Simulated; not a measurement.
# Ba vacancy in BaZrO₃: how the atoms around it move

A Ba vacancy in BaZrO₃, a crystal with space group I4/mcm: neutral, in a supercell of 39 atoms whose total spin moment was set to 2 μB. The atoms were relaxed with PBEsol.

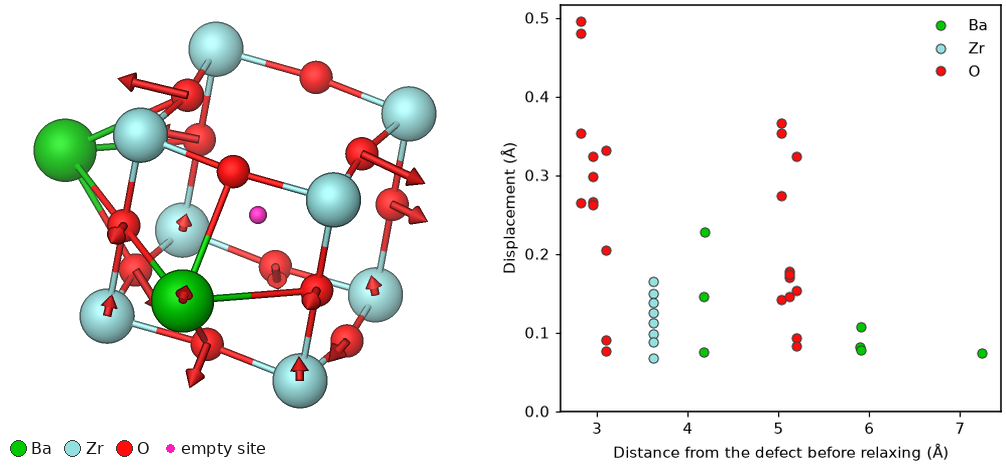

Left: the surroundings of the defect before relaxing, with arrows 3 times as long as the displacements. Right: how far each atom moves.

The nearest neighbours of the empty site are twelve O. Their distance from it grows from 2.96 to 3.13 Å on average. Most of their motion is sideways. The largest displacement is 0.50 Å; beyond 4.2 Å, half the shortest distance between a defect and its periodic image, no atom moves by more than 0.37 Å.

The run (relaxation of atoms, PBEsol, spin-polarised, Ba7Zr8O24, 39 atoms, k-mesh 1×1×1, cutoff 420 eV) took 2.2 min on 4 threads of Arm Neoverse V2, shared host.
